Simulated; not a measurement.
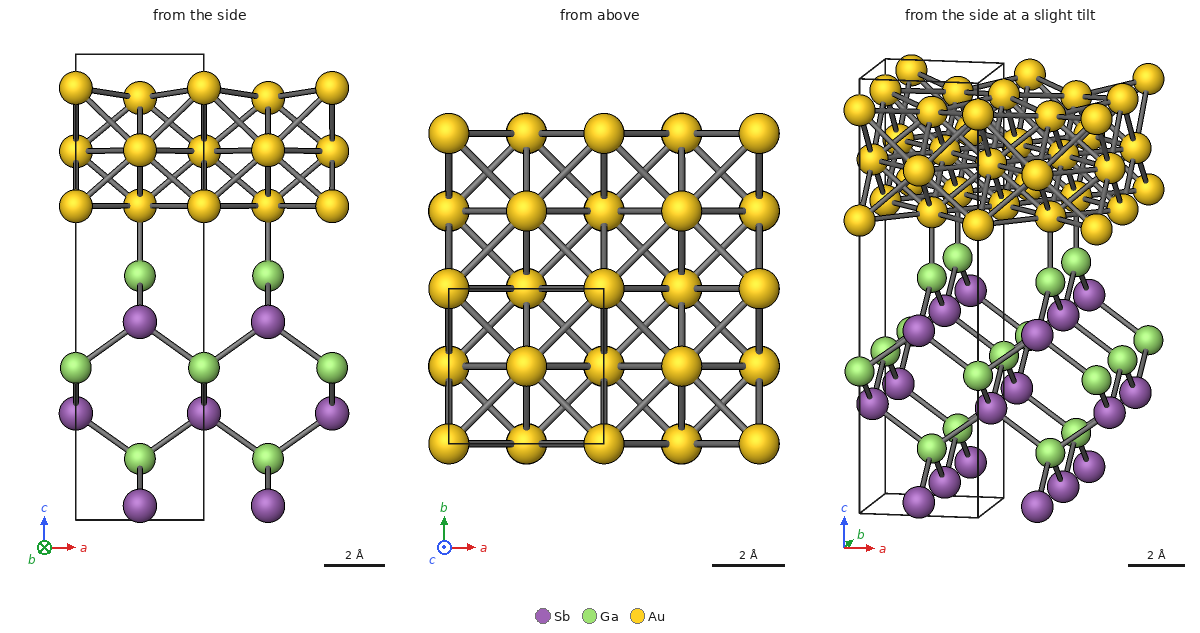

A ball-and-stick picture of a periodic stack of two materials, seen from the side, from above and from the side at a slight tilt; the box is the simulation cell in a reduced setting, and 2×2 cells are drawn in the plane (a layer on the cell's face shows at both ends).

### Name the layers and the planes on which they meet.

GaSb (1 0 0) (F-43m, 6 atoms) and Au (1 0 0) (Fm-3m, 6 atoms).

### Give the in-plane cell and the period of the stack.

The in-plane vectors are 4.34 and 4.34 Å long, those of GaSb, to which Au is strained; the stack repeats after 15.8 Å.

The atoms and the stacking vector were relaxed with DFT r2SCAN, scalar-relativistic, plane waves, PAW, the in-plane cell held. The two parents, named as they started, are listed structures, not always the stable forms, and thin layers can change their stacking on relaxation.

Run time: the r2SCAN cell relaxation behind this (12 atoms in its input) needed 4.9 min of wall time on 8 threads of Arm Neoverse V2, with a peak memory of 3.1 GiB. The host was shared with other jobs. The program was a development build.
